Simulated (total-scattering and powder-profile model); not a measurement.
# How small crystallites broaden the lines of ScZn₁₂

ScZn₁₂ (space group I4/mmm, No. 139), a = 8.814 Å and c = 5.140 Å. The lines were simulated for Cu Kα₁ and Kα₂ radiation with everything equal but the crystallites: large ones, ones of 100 nm and 20 nm, and ones with a microstrain of 0.2 %. The left panel shows the shape that the simulation gives one line, without its neighbours; the right one shows the widths of all lines. All widths are those of the Kα₁ line alone; the Kα₂ line beside it widens the peak that is measured.

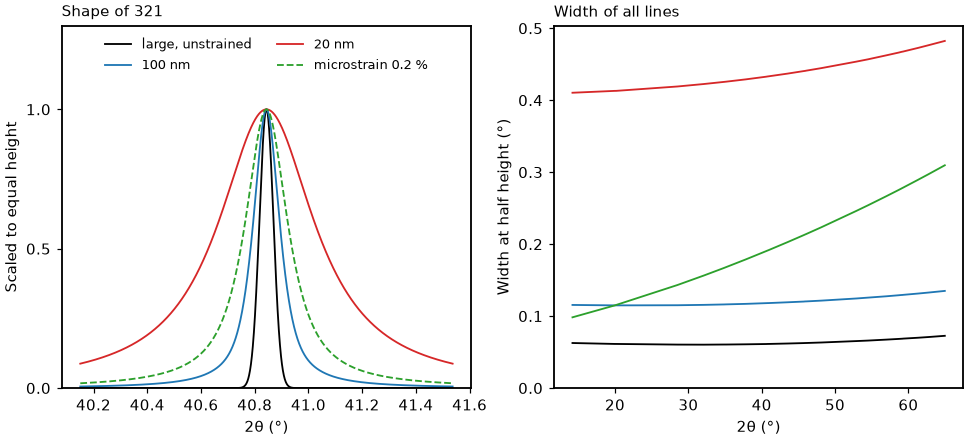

(321) at 40.8° is 0.061° wide for large, unstrained crystallites, which is the instrument's share, and 0.433° for crystallites of 20 nm. Scherrer's formula D = 0.9λ/(β cos θ), with the difference of 0.372° as β, gives 23 nm against the 20 nm put in; the two widths don't simply add, since the instrument's part is Gaussian and that of the size Lorentzian. Microstrain, a spread of the lattice constants, broadens lines by 4ε tan θ and so acts most at high angles (0.098° to 0.310° wide over this range at 0.2 %), while the size broadens them by 1/cos θ, nearly evenly at low angles. That difference tells the two apart.
